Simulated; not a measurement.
The calculation's input:

```
crystal:
  lattice:
    - [4.20664409403, 0.0, 0.0]
    - [-2.10332204702, 3.64306065011, 0.0]
    - [0.0, 0.0, 4.49528519777]
  atoms:
    - { symbol: Ca, position: [0.0, 0.0, 1.004661783864] }
    - { symbol: Al, position: [0.666666666667, 0.333333333333, 0.462318524846] }
    - { symbol: Si, position: [0.333333333333, 0.666666666667, 0.565496121564] }
    - { symbol: H, position: [0.666666666667, 0.333333333333, 0.074223569726] }
kpoints:
  mp_grid: { grid: [10, 10, 8] }
scf:
  occupations: { method: fixed }
hamiltonian:
  xc: pbesol
  pseudopotentials: { kind: paw }
relax:
  f_tol: 0.002
  max_steps: 80
  cell: { fix: [a, b, gamma] }
output:
  forces: true
  stress: true
  write_density: true
  write_potential: true
  elf: true
  volumetric_format: npy
```

Command:

```sh
dft run input.yaml --threads 1 --pin off --max-ram 3072MiB --backend cpu --events-out ev --progress --plain --runs-dir out
```

Below, planes, directions and counts refer to the conventional cell (a = 4.21 Å, b = 4.21 Å, c = 4.45 Å, α = 90.00°, β = 90.00°, γ = 120.00°).

The fields are those of the run's last geometry, not of the input's.

Space group P3m1; a structure from a database of computed crystals, not necessarily the ambient phase; changed on purpose from its base cell (in-plane strain +0.02, out-of-plane length and atoms relaxed by PAW); computed pressure about −2 GPa in this cell.

All numbers below come from DFT, PBEsol, PAW with the program's default frozen-core files, scalar-relativistic; relaxation of cell and atoms.

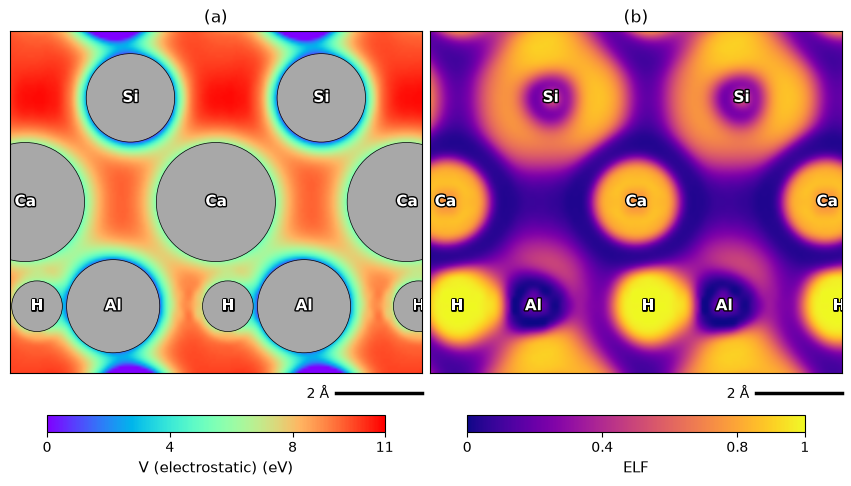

CaAlSiH. (a) electrostatic potential (local pseudopotential plus Hartree) felt by an electron; (b) electron localisation function on the (110) plane of the conventional cell. Grey discs cover the atomic cores in the potential map.

Core electrons are frozen (PAW), and the valence fields are smoothed inside the atomic spheres.

### What do the fields say about this system?

- The section cuts through Ca, Al, Si and H sites.
- Al–H (1.78 Å): the ELF climbs to about 1 towards the hydrogen.
- Ca–H (2.44 Å): the ELF climbs to about 1 towards the hydrogen.
- Ca–Si (3.14 Å): the ELF peaks at about 0.75 in the valence shell of Si, 1.1 Å from its nucleus, and is about 0.35 at the midpoint.
- Ca–Si (3.46 Å): the ELF peaks at about 0.75 in the valence shell of Si, 1.1 Å from its nucleus, and drops to about 0.05 between the two atoms.
- The features right at Ca lie inside the PAW spheres, where the map follows smoothed inner orbitals and isn't to be read closely.
- Outside the cores the potential energy rises away from the atoms and is highest about 2.1 Å from the nearest atoms; its zero is arbitrary.

Timing: the PBEsol relaxation behind this (4 atoms in its input) took 31 s of wall time on one thread of Intel Xeon Platinum 8488C (Sapphire Rapids), with a peak memory of 0.47 GiB. The host was shared, and the program was a development build.
